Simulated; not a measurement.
# Sc2Al: the cost of one run

Computed with an electronic-structure code, driven from Python. Level of theory: DFT LDA, plane waves, PAW.

## Step 1: Starting point

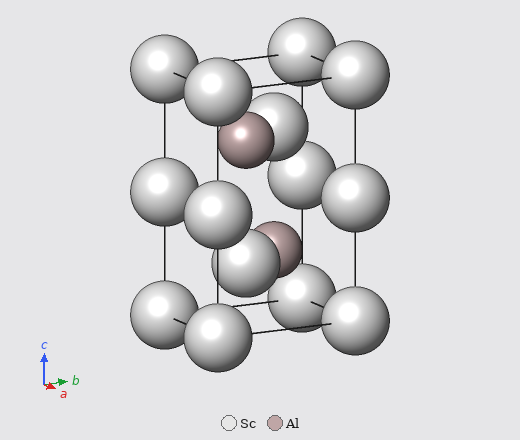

The structure that the script starts from, seen slightly off an axis (scandium white, aluminium light grey). Atoms on cell faces are repeated.

No structure file is read: the coordinates are typed or built in the script.

## Step 2: The code

Contents of eos_sc2al.py:

```python
"""Bulk modulus of Sc2Al from an E(V) curve."""

import dft
import numpy as np

vectors0 = np.array([
    [4.89261, 0.0, 0.0],
    [-2.44631, 4.23713, 0.0],
    [0.0, 0.0, 6.16142],
])
sites = [
    ("Sc", (0.0, 0.0, 0.0)),
    ("Sc", (0.0, 0.0, 0.5)),
    ("Sc", (1 / 3, 2 / 3, 0.75)),
    ("Sc", (2 / 3, 1 / 3, 0.25)),
    ("Al", (1 / 3, 2 / 3, 0.25)),
    ("Al", (2 / 3, 1 / 3, 0.75)),
]


def crystal_on(cell):
    crystal = dft.Crystal(lattice=dft.Lattice.of(cell))
    for symbol, position in sites:
        crystal = crystal.atom(symbol, position)
    return crystal


def main() -> None:
    # scale the volume, keep shape and fractions
    volumes, energies, pressures = [], [], []
    for scale in np.linspace(0.92, 1.08, 7):
        cell = vectors0 * scale ** (1 / 3)
        calculation = (
            crystal_on(cell).calculation()
            .functional(dft.Functional.LDA)
            .scf(tolerance=1e-09)
            .basis(21 * dft.Ha)
            .occupations("fermi_dirac", width=0.1)  # fractional filling near the Fermi level
            .kpoints(6, 6, 4)
            .stress()
        )
        summary = calculation.run(threads=1, backend="cpu").report
        volumes.append(abs(np.linalg.det(cell)) / len(sites))
        energies.append(summary["free_energy_ev"] / len(sites))
        pressures.append(np.trace(summary["stress_gpa"]) / 3)
        print(f"V = {volumes[-1]:8.4f} A^3/atom  F = {energies[-1]:.5f} eV/atom  P = {pressures[-1]:8.3f} GPa")

    # third-order Birch-Murnaghan: a cubic in V^(-2/3)
    x = np.array(volumes) ** (-2 / 3)
    poly = np.polynomial.Polynomial.fit(x, energies, 3).convert()
    roots = poly.deriv().roots()
    x0 = min((r.real for r in roots if abs(r.imag) < 1e-9 and poly.deriv(2)(r.real) > 0), key=lambda r: abs(r - x.mean()))
    v0 = x0 ** -1.5
    b0 = 4 / 9 * poly.deriv(2)(x0) * v0 ** (-7 / 3) * 160.21766
    b1 = 4 + 2 / 3 * x0 * poly.deriv(3)(x0) / poly.deriv(2)(x0)
    print(f"V0 = {v0:.4f} A^3/atom, B0 = {b0:.1f} GPa, dB/dP = {b1:.2f}")


if __name__ == "__main__":
    main()
```

## Step 3: The input behind the calls

The engine receives this input (first run):

```yaml
crystal:
  lattice:
    - [4.758497817046638, 0.0, 0.0]
    - [-2.3792537714674498, 4.120985293236701, 0.0]
    - [0.0, 0.0, 5.992528245641384]
  atoms:
    - { symbol: Sc, position: [0.0, 0.0, 0.0] }
    - { symbol: Sc, position: [0.0, 0.0, 0.5] }
    - { symbol: Sc, position: [0.3333333333333333, 0.6666666666666666, 0.75] }
    - { symbol: Sc, position: [0.6666666666666666, 0.3333333333333333, 0.25] }
    - { symbol: Al, position: [0.3333333333333333, 0.6666666666666666, 0.25] }
    - { symbol: Al, position: [0.6666666666666666, 0.3333333333333333, 0.75] }
basis:
  ecutwfc: 571.4391111657479
kpoints:
  mp_grid:
    grid: [6, 6, 4]
hamiltonian:
  xc: lda
scf:
  convergence:
    dr2_threshold: 1.0e-09
  occupations:
    method: fermi_dirac
    width: 0.1
output:
  stress: true
```

## Step 4: Running it

Command:

```
python eos_sc2al.py
```

Q: Estimate wall time and peak memory on 1 thread of Arm Neoverse V1, shared host.

About 60 s, with a peak of 0.51 GiB.
